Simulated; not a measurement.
**C3H4Zn: single points with varied inputs**

Aim: run C3H4Zn under a spread of inputs, and see what each costs and gives.

The runs use an electronic-structure code, Gaussian basis; the settings change from run to run.

**1. The molecule**

The structure was relaxed beforehand with PBE0-D4 in a triple-zeta def2 set.

SMILES `C=C=[CH][ZnH]`, 8 atoms, charge 0, spin multiplicity 1.

Atoms are counted from 1 here; the program's logs count them from 0.

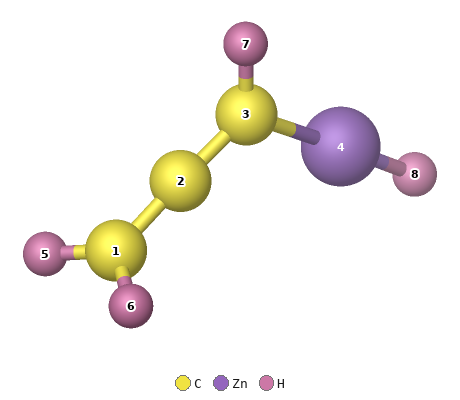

The geometry (carbon yellow, zinc purple, hydrogen pink); atoms are numbered from 1 in the order of the file.

**2. r2SCAN0/def2-SVP**

This run has D3(BJ) with three-body dispersion.

The input, in.yaml:

```yaml
crystal:
  periodic: [false, false, false]
  atoms:
    - {symbol: C, position_ang: [-0.484470, 1.665671, -0.284038]}
    - {symbol: C, position_ang: [0.232721, 0.589887, -0.102393]}
    - {symbol: C, position_ang: [0.894269, -0.512796, 0.084031]}
    - {symbol: Zn, position_ang: [-0.112397, -2.130647, 0.366569]}
    - {symbol: H, position_ang: [-0.788024, 1.975268, -1.278046]}
    - {symbol: H, position_ang: [-0.779845, 2.289764, 0.552207]}
    - {symbol: H, position_ang: [1.981889, -0.474287, 0.072565]}
    - {symbol: H, position_ang: [-0.944144, -3.402850, 0.589095]}
basis:
  gaussian: {orbitals: def2-SVP}
hamiltonian: {xc: {name: r2SCAN0}, dispersion: d3bjatm}
```

Run with:

```
dft run in.yaml --threads 2 --pin off --events-out ev --progress --plain --max-ram 4352MiB
```

Log:

```text
Functional definition: r2SCAN0
  name "r2SCAN0"
  cite "Bursch, Neugebauer, Ehlert & Grimme, J. Chem. Phys. 156, 134105 (2022) doi:10.1063/5.0086040"
  cite "Furness, Kaplan, Ning, Perdew & Sun, J. Phys. Chem. Lett. 11, 8208 (2020) doi:10.1021/acs.jpclett.0c02405"
  cite "Furness, Kaplan, Ning, Perdew & Sun, J. Phys. Chem. Lett. 11, 9248 (2020) doi:10.1021/acs.jpclett.0c03077"
  parent r2scan
  parameter a = 0.25
  parameter k0 = 0.174
  parameter k1 = 0.065
  parameter a1 = 4.9479
  exchange = (1 - a)*r2scan_x(k0 = k0, k1 = k1, a1 = a1) + a*exact_x
  correlation = r2scan_c
941 factors; integrals over basis functions are off by at most 1.2e-3 eV
mean field evaluation 1: about -51574.8710 eV, gradient 4.8e1 eV
mean field evaluation 2: about -51573.7539 eV, gradient 5.5e1 eV
mean field evaluation 4: about -51580.5769 eV, gradient 2.6e0 eV
mean field evaluation 8: about -51580.7979 eV, gradient 3.0e-1 eV
mean field evaluation 16: about -51580.7981 eV, gradient 3.5e-5 eV
mean field -51580.79813495 eV, -1895.5593687386 hartree, gradient 3.5e-5 eV, S^2 0.000000; 0 other end points of the search recorded, 0 dependent functions left out
reference -51580.79814589 eV, -1895.5593691406 hartree; 26, 26 occupied and 67, 67 virtual orbitals, 941 factors
Total energy: -51580.84577974 eV, -1895.5611196524 hartree
```

Wall time 2.2 s (2 threads of AMD EPYC 7B13, shared host).

**3. B3LYP/STO-3G**

Set apart from the defaults: D3(BJ) with three-body dispersion.

Edit in.yaml of step 2 so:

```diff
@@ -12,3 +12,4 @@
 basis:
-  gaussian: {orbitals: def2-SVP}
-hamiltonian: {xc: {name: r2SCAN0}, dispersion: d3bjatm}
+  gaussian: {orbitals: STO-3G}
+hamiltonian: {xc: {name: B3LYP}, dispersion: d3bjatm}
+output: {forces: true}
```

The command is unchanged.

Log (excerpt; [...] marks lines left out):

```text
Functional definition: B3LYP
  name "B3LYP"
  cite "Stephens, Devlin, Chabalowski & Frisch, J. Phys. Chem. 98, 11623 (1994) doi:10.1021/j100096a001"
  cite "Becke, Phys. Rev. A 38, 3098 (1988) doi:10.1103/PhysRevA.38.3098"
  cite "Lee, Yang & Parr, Phys. Rev. B 37, 785 (1988) doi:10.1103/PhysRevB.37.785"
  cite "Vosko, Wilk & Nusair, Can. J. Phys. 58, 1200 (1980) doi:10.1139/p80-159"
[...]
421 factors; integrals over basis functions are off by at most 5.8e-4 eV
[...]
mean field -50987.51683897 eV, -1873.7566832521 hartree, gradient 2.5e-8 eV, S^2 0.000000; 6 other end points of the search recorded, 0 dependent functions left out
[...]
reference -50987.51704370 eV, -1873.7566907758 hartree; 26, 26 occupied and 11, 11 virtual orbitals, 421 factors
Total energy: -50987.77731698 eV, -1873.7662556421 hartree
Atom 0 at    -0.484470     1.665671    -0.284038 Å, force     0.036171    -0.106215     0.018135 eV/Å
Atom 1 at     0.232721     0.589887    -0.102393 Å, force    -0.359140     0.815643    -0.138728 eV/Å
Atom 2 at     0.894269    -0.512796     0.084031 Å, force    -2.211671    -5.262393     0.914584 eV/Å
Atom 3 at    -0.112397    -2.130647     0.366569 Å, force     0.536059     1.086616    -0.188937 eV/Å
Atom 4 at    -0.788024     1.975268    -1.278046 Å, force    -0.262935     0.318005    -0.460845 eV/Å
Atom 5 at    -0.779845     2.289764     0.552207 Å, force    -0.259360     0.454045     0.330555 eV/Å
Atom 6 at     1.981889    -0.474287     0.072565 Å, force     0.575936    -0.146625     0.022506 eV/Å
Atom 7 at    -0.944144    -3.402850     0.589095 Å, force     1.944940     2.840924    -0.497271 eV/Å
Dipole moment:     0.022836    -0.193982     0.033267 e Å
```

Wall time 12 s (2 threads of AMD EPYC 7B13, shared host).

Largest force 5.781 eV/Å, dipole 0.95 D.

**4. B2PLYP/x2c-TZVPPall**

Edit in.yaml of step 3 so:

```diff
@@ -12,4 +12,4 @@
 basis:
-  gaussian: {orbitals: STO-3G}
-hamiltonian: {xc: {name: B3LYP}, dispersion: d3bjatm}
+  gaussian: {orbitals: x2c-TZVPPall}
+hamiltonian: {xc: {name: B2PLYP}}
 output: {forces: true}
```

Launched as before.

Log (excerpt; [...] marks lines left out):

```text
Functional definition: B2PLYP
  name "B2PLYP"
  cite "Grimme, J. Chem. Phys. 124, 034108 (2006) doi:10.1063/1.2148954"
  cite "Becke, Phys. Rev. A 38, 3098 (1988) doi:10.1103/PhysRevA.38.3098"
  cite "Lee, Yang & Parr, Phys. Rev. B 37, 785 (1988) doi:10.1103/PhysRevB.37.785"
[...]
1333 factors; integrals over basis functions are off by at most 1.1e-3 eV
[...]
mean field -52026.00968712 eV, -1911.9205915056 hartree, gradient 1.8e-6 eV, S^2 0.000000; 0 other end points of the search recorded, 0 dependent functions left out
8 core orbitals not correlated: weight in the atoms' cores, before any rotation towards them, 1.000 or more for the frozen orbitals, at most 0.000 for the correlated occupied ones
reference -52026.00985530 eV, -1911.9205976860 hartree; 18, 18 occupied and 187, 187 virtual orbitals, 1333 factors
second order -42.85595563 eV of doubles, -0.00000000 eV of singles
[...]
Total energy: -52037.58096331 eV, -1912.3458280626 hartree
Relativity: scalar
Atom 0 at    -0.484470     1.665671    -0.284038 Å, force    -0.198137     0.306985    -0.051743 eV/Å
Atom 1 at     0.232721     0.589887    -0.102393 Å, force    -0.010296     0.040666    -0.007256 eV/Å
Atom 2 at     0.894269    -0.512796     0.084031 Å, force     0.146050    -0.366222     0.062437 eV/Å
Atom 3 at    -0.112397    -2.130647     0.366569 Å, force    -0.084148    -0.171106     0.030038 eV/Å
Atom 4 at    -0.788024     1.975268    -1.278046 Å, force     0.031358    -0.029467     0.112734 eV/Å
Atom 5 at    -0.779845     2.289764     0.552207 Å, force     0.030353    -0.065446    -0.096668 eV/Å
Atom 6 at     1.981889    -0.474287     0.072565 Å, force    -0.119059    -0.032675     0.006065 eV/Å
Atom 7 at    -0.944144    -3.402850     0.589095 Å, force     0.203880     0.317265    -0.055607 eV/Å
Dipole moment:     0.067394    -0.041269     0.006745 e Å
```

Wall time 15 s (2 threads of AMD EPYC 7B13, shared host); peak memory 0.71 GiB.

Largest force 0.399 eV/Å, dipole 0.38 D.

**5. PBE0-DH/cc-pVDZ**

Set apart from the defaults: multiplicity 3.

Edit in.yaml of step 4 so:

```diff
@@ -12,4 +12,4 @@
 basis:
-  gaussian: {orbitals: x2c-TZVPPall}
-hamiltonian: {xc: {name: B2PLYP}}
-output: {forces: true}
+  gaussian: {orbitals: cc-pVDZ}
+magnetization: {spin_polarized: true, initial_magnetization: 2}
+hamiltonian: {xc: {name: PBE0-DH}}
```

Launched as before.

Log (excerpt; [...] marks lines left out):

```text
Functional definition: PBE0-DH
  name "PBE0-DH"
  cite "Brémond & Adamo, J. Chem. Phys. 135, 024106 (2011) doi:10.1063/1.3604569"
  cite "Perdew, Burke & Ernzerhof, Phys. Rev. Lett. 77, 3865 (1996) doi:10.1103/PhysRevLett.77.3865"
[...]
1047 factors; integrals over basis functions are off by at most 1.2e-3 eV
[...]
mean field -51573.83283177 eV, -1895.3033985682 hartree, gradient 2.9e-6 eV, S^2 2.024126; 10 other end points of the search recorded, 0 dependent functions left out
8 core orbitals not correlated: weight in the atoms' cores, before any rotation towards them, 1.000 or more for the frozen orbitals, at most 0.000 for the correlated occupied ones
reference -51573.83285696 eV, -1895.3033994936 hartree; 19, 17 occupied and 78, 80 virtual orbitals, 1047 factors
second order -32.92682235 eV of doubles, -0.00000000 eV of singles
Total energy: -51577.94870975 eV, -1895.4546542940 hartree
```

Run time: 22 s. Hardware: 2 threads of AMD EPYC 7B13, shared host.

⟨S²⟩ 2.024.

**6. r2SCAN/cc-pVTZ**

This run has finite nuclei.

Edit in.yaml of step 5 so:

```diff
@@ -12,4 +12,3 @@
 basis:
-  gaussian: {orbitals: cc-pVDZ}
-magnetization: {spin_polarized: true, initial_magnetization: 2}
-hamiltonian: {xc: {name: PBE0-DH}}
+  gaussian: {orbitals: cc-pVTZ, nuclear_model: gaussian}
+hamiltonian: {xc: {name: r2SCAN}}
```

Same command.

Log:

```text
Functional definition: r2SCAN
  name "r2SCAN"
  cite "Furness, Kaplan, Ning, Perdew & Sun, J. Phys. Chem. Lett. 11, 8208 (2020) doi:10.1021/acs.jpclett.0c02405"
  cite "Furness, Kaplan, Ning, Perdew & Sun, J. Phys. Chem. Lett. 11, 9248 (2020) doi:10.1021/acs.jpclett.0c03077"
  parent r2scan
  parameter k0 = 0.174
  parameter k1 = 0.065
  parameter a1 = 4.9479
  exchange = r2scan_x(k0 = k0, k1 = k1, a1 = a1)
  correlation = r2scan_c
1242 factors; their error is unknown
mean field evaluation 1: about -51581.6486 eV, gradient 8.1e1 eV
mean field evaluation 2: about -51502.2772 eV, gradient 2.0e2 eV
mean field evaluation 4: about -51591.8578 eV, gradient 2.7e1 eV
mean field evaluation 8: about -51593.6965 eV, gradient 1.1e-1 eV
mean field evaluation 16: about -51593.6680 eV, gradient 1.2e-3 eV
mean field -51593.66803132 eV, -1896.0323287069 hartree, gradient 7.7e-5 eV, S^2 0.000000; 0 other end points of the search recorded, 0 dependent functions left out
reference -51593.66804606 eV, -1896.0323292484 hartree; 26, 26 occupied and 188, 188 virtual orbitals, 1242 factors
Total energy: -51593.66804606 eV, -1896.0323292484 hartree
```

Wall time 4.3 s (2 threads of AMD EPYC 7B13, shared host).

**7. BHLYP/x2c-TZVPPall**

Edit in.yaml of step 6 so:

```diff
@@ -12,3 +12,3 @@
 basis:
-  gaussian: {orbitals: cc-pVTZ, nuclear_model: gaussian}
-hamiltonian: {xc: {name: r2SCAN}}
+  gaussian: {orbitals: x2c-TZVPPall}
+hamiltonian: {xc: {name: BHLYP}}
```

Same command.

Log:

```text
Functional definition: BHLYP
  name "BHLYP"
  cite "Becke, J. Chem. Phys. 98, 1372 (1993) doi:10.1063/1.464304"
  cite "Becke, Phys. Rev. A 38, 3098 (1988) doi:10.1103/PhysRevA.38.3098"
  cite "Lee, Yang & Parr, Phys. Rev. B 37, 785 (1988) doi:10.1103/PhysRevB.37.785"
  parameter a = 0.5
  exchange = (1 - a)*b88_x + a*exact_x
  correlation = lyp_c
1539 factors; their error is unknown
mean field evaluation 1: about -52035.7566 eV, gradient 5.2e1 eV
mean field evaluation 2: about -52035.8411 eV, gradient 6.0e1 eV
mean field evaluation 4: about -52041.6747 eV, gradient 2.7e0 eV
mean field evaluation 8: about -52042.0956 eV, gradient 5.2e-1 eV
mean field evaluation 16: about -52042.0959 eV, gradient 8.5e-5 eV
mean field -52042.09594599 eV, -1912.5117506155 hartree, gradient 8.5e-5 eV, S^2 0.000000; 0 other end points of the search recorded, 0 dependent functions left out
reference -52042.09612545 eV, -1912.5117572104 hartree; 26, 26 occupied and 187, 187 virtual orbitals, 1539 factors
Total energy: -52042.09612545 eV, -1912.5117572104 hartree
Relativity: scalar
```

Wall time 2.9 s (2 threads of AMD EPYC 7B13, shared host).

**8. PBE-QIDH/def2-mTZVP**

This run has unrestricted orbitals, density fitting with def2-universal-jkfit.

Edit in.yaml of step 7 so:

```diff
@@ -12,3 +12,5 @@
 basis:
-  gaussian: {orbitals: x2c-TZVPPall}
-hamiltonian: {xc: {name: BHLYP}}
+  gaussian: {orbitals: def2-mTZVP, fitting: {mean_field: def2-universal-jkfit}}
+magnetization: {spin_polarized: true, initial_magnetization: 0}
+hamiltonian: {xc: {name: PBE-QIDH}}
+output: {forces: true}
```

Same command.

Log (excerpt; [...] marks lines left out):

```text
Functional definition: PBE-QIDH
  name "PBE-QIDH"
  cite "Brémond, Sancho-García, Pérez-Jiménez & Adamo, J. Chem. Phys. 141, 031101 (2014) doi:10.1063/1.4890314"
  cite "Perdew, Burke & Ernzerhof, Phys. Rev. Lett. 77, 3865 (1996) doi:10.1103/PhysRevLett.77.3865"
[...]
561 factors; integrals over basis functions are off by at most 5.3e-1 eV
[...]
mean field -51566.46837473 eV, -1895.0327597635 hartree, gradient 6.0e-6 eV, S^2 0.000000; 2 other end points of the search recorded, 0 dependent functions left out
8 core orbitals not correlated: weight in the atoms' cores, before any rotation towards them, 1.000 or more for the frozen orbitals, at most 0.000 for the correlated occupied ones
reference -51566.46838780 eV, -1895.0327602441 hartree; 18, 18 occupied and 76, 76 virtual orbitals, 561 factors
second order -27.27507584 eV of doubles, -0.00000000 eV of singles
[...]
Total energy: -51575.56007975 eV, -1895.3668737605 hartree
Atom 0 at    -0.484470     1.665671    -0.284038 Å, force    -0.050991     0.093023    -0.015635 eV/Å
Atom 1 at     0.232721     0.589887    -0.102393 Å, force    -0.001830     0.033497    -0.006079 eV/Å
Atom 2 at     0.894269    -0.512796     0.084031 Å, force     0.159194     0.039891    -0.007405 eV/Å
Atom 3 at    -0.112397    -2.130647     0.366569 Å, force     0.031569     0.068378    -0.011695 eV/Å
Atom 4 at    -0.788024     1.975268    -1.278046 Å, force     0.045188    -0.043527     0.166643 eV/Å
Atom 5 at    -0.779845     2.289764     0.552207 Å, force     0.043731    -0.096715    -0.142910 eV/Å
Atom 6 at     1.981889    -0.474287     0.072565 Å, force    -0.148268     0.035044    -0.005432 eV/Å
Atom 7 at    -0.944144    -3.402850     0.589095 Å, force    -0.078594    -0.129591     0.022513 eV/Å
Dipole moment:     0.063638    -0.068137     0.011368 e Å
```

It took 7.5 s on 2 threads of AMD EPYC 7B13, shared host.

Largest force 0.178 eV/Å, dipole 0.45 D, ⟨S²⟩ 0.000.

**9. B2PLYP/cc-pVDZ**

Options: atoms shaken by 0.08 Å, the search for lower states set to full.

The input, in.yaml:

```yaml
crystal:
  periodic: [false, false, false]
  atoms:
    - {symbol: C, position_ang: [-0.486876, 1.590310, -0.279965]}
    - {symbol: C, position_ang: [0.116471, 0.517355, 0.011067]}
    - {symbol: C, position_ang: [0.805535, -0.439470, 0.034641]}
    - {symbol: Zn, position_ang: [-0.198123, -2.111619, 0.179898]}
    - {symbol: H, position_ang: [-0.777827, 2.025981, -1.211353]}
    - {symbol: H, position_ang: [-0.829762, 2.149118, 0.566243]}
    - {symbol: H, position_ang: [2.010193, -0.364881, -0.012852]}
    - {symbol: H, position_ang: [-0.996037, -3.358541, 0.498233]}
basis:
  gaussian: {orbitals: cc-pVDZ}
hamiltonian: {xc: {name: B2PLYP}}
scf: {lower_state_search: full}
```

Same command.

Log (excerpt; [...] marks lines left out):

```text
Functional definition: B2PLYP
  name "B2PLYP"
  cite "Grimme, J. Chem. Phys. 124, 034108 (2006) doi:10.1063/1.2148954"
  cite "Becke, Phys. Rev. A 38, 3098 (1988) doi:10.1103/PhysRevA.38.3098"
  cite "Lee, Yang & Parr, Phys. Rev. B 37, 785 (1988) doi:10.1103/PhysRevB.37.785"
[...]
1047 factors; integrals over basis functions are off by at most 1.2e-3 eV
[...]
mean field -51574.58013243 eV, -1895.3308613609 hartree, gradient 3.7e-6 eV, S^2 0.000000; 2 other end points of the search recorded, 0 dependent functions left out
8 core orbitals not correlated: weight in the atoms' cores, before any rotation towards them, 1.000 or more for the frozen orbitals, at most 0.000 for the correlated occupied ones
reference -51574.58030014 eV, -1895.3308675242 hartree; 18, 18 occupied and 79, 79 virtual orbitals, 1047 factors
second order -33.69173301 eV of doubles, -0.00000000 eV of singles
Total energy: -51583.67706806 eV, -1895.6651675789 hartree
```

Wall time 5 s (2 threads of AMD EPYC 7B13, shared host).

**10. BHLYP/def2-mTZVPP**

Set apart from the defaults: unrestricted orbitals.

The input, in.yaml:

```yaml
crystal:
  periodic: [false, false, false]
  atoms:
    - {symbol: C, position_ang: [-0.484470, 1.665671, -0.284038]}
    - {symbol: C, position_ang: [0.232721, 0.589887, -0.102393]}
    - {symbol: C, position_ang: [0.894269, -0.512796, 0.084031]}
    - {symbol: Zn, position_ang: [-0.112397, -2.130647, 0.366569]}
    - {symbol: H, position_ang: [-0.788024, 1.975268, -1.278046]}
    - {symbol: H, position_ang: [-0.779845, 2.289764, 0.552207]}
    - {symbol: H, position_ang: [1.981889, -0.474287, 0.072565]}
    - {symbol: H, position_ang: [-0.944144, -3.402850, 0.589095]}
basis:
  gaussian: {orbitals: def2-mTZVPP}
magnetization: {spin_polarized: true, initial_magnetization: 0}
hamiltonian: {xc: {name: BHLYP}}
output: {forces: true}
```

Launched as before.

Log (excerpt; [...] marks lines left out):

```text
Functional definition: BHLYP
  name "BHLYP"
  cite "Becke, J. Chem. Phys. 98, 1372 (1993) doi:10.1063/1.464304"
  cite "Becke, Phys. Rev. A 38, 3098 (1988) doi:10.1103/PhysRevA.38.3098"
  cite "Lee, Yang & Parr, Phys. Rev. B 37, 785 (1988) doi:10.1103/PhysRevB.37.785"
[...]
1081 factors; integrals over basis functions are off by at most 1.2e-3 eV
[...]
mean field -51591.53681761 eV, -1895.9540080475 hartree, gradient 4.2e-5 eV, S^2 0.000000; 0 other end points of the search recorded, 0 dependent functions left out
[...]
reference -51591.53699068 eV, -1895.9540144079 hartree; 26, 26 occupied and 84, 84 virtual orbitals, 1081 factors
Total energy: -51591.53699068 eV, -1895.9540144079 hartree
Atom 0 at    -0.484470     1.665671    -0.284038 Å, force     0.110608    -0.124828     0.021083 eV/Å
Atom 1 at     0.232721     0.589887    -0.102393 Å, force     0.038283    -0.034022     0.005281 eV/Å
Atom 2 at     0.894269    -0.512796     0.084031 Å, force     0.115783     0.630795    -0.108680 eV/Å
Atom 3 at    -0.112397    -2.130647     0.366569 Å, force    -0.169282    -0.275114     0.048250 eV/Å
Atom 4 at    -0.788024     1.975268    -1.278046 Å, force     0.084179    -0.089050     0.271968 eV/Å
Atom 5 at    -0.779845     2.289764     0.552207 Å, force     0.081875    -0.174843    -0.227331 eV/Å
Atom 6 at     1.981889    -0.474287     0.072565 Å, force    -0.284324     0.043776    -0.006336 eV/Å
Atom 7 at    -0.944144    -3.402850     0.589095 Å, force     0.022878     0.023285    -0.004235 eV/Å
Dipole moment:     0.052941    -0.103622     0.017517 e Å
```

It took 3.6 s on 2 threads of AMD EPYC 7B13, shared host.

Largest force 0.650 eV/Å, dipole 0.57 D, ⟨S²⟩ 0.000.

**11. All runs side by side**

```csv
level,charge,multiplicity,geometry,functions,energy (eV),time
r2SCAN0/def2-SVP,0,1,relaxed,93,-51580.846,2.2 s
B3LYP/STO-3G,0,1,relaxed,37,-50987.777,12 s
B2PLYP/x2c-TZVPPall,0,1,relaxed,213,-52037.581,15 s
PBE0-DH/cc-pVDZ,0,3,relaxed,105,-51577.949,22 s
r2SCAN/cc-pVTZ,0,1,relaxed,214,-51593.668,4.3 s
BHLYP/x2c-TZVPPall,0,1,relaxed,213,-52042.096,2.9 s
PBE-QIDH/def2-mTZVP,0,1,relaxed,102,-51575.560,7.5 s
B2PLYP/cc-pVDZ,0,1,shaken,105,-51583.677,5 s
BHLYP/def2-mTZVPP,0,1,relaxed,110,-51591.537,3.6 s
```

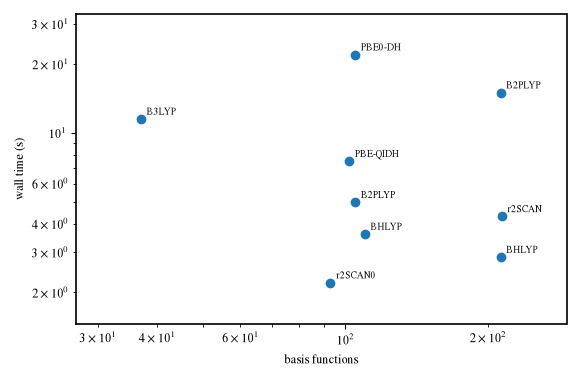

Wall time against the number of basis functions (shared host).

**12. Results**

```
                                         quantity                    value
                                             runs                        9
                                         quickest  r2SCAN0/def2-SVP, 2.2 s
                                          slowest    PBE0-DH/cc-pVDZ, 22 s
spread of total energies, same state and geometry                1054.3 eV
                  dipole, same state and geometry           0.38 to 0.95 D
```

Run time spans a factor of 10, from r2SCAN0/def2-SVP to PBE0-DH/cc-pVDZ. The jobs differ in tasks and options as well as level. Total energies at one charge and spin differ by 1054 eV between levels, so only differences within one level mean anything. Some of these runs are scalar-relativistic and others not, which shifts the totals of all-electron atoms past neon by eV; core potentials, where a basis has them, take the core out of the total altogether. At the PBE0-D4/def2-TZVP geometry and in the same state, runs without warnings or point charges leave forces up to 5.78 eV/Å (B3LYP/STO-3G). At that geometry and state the dipole changes by 150 % between the lowest and highest value.
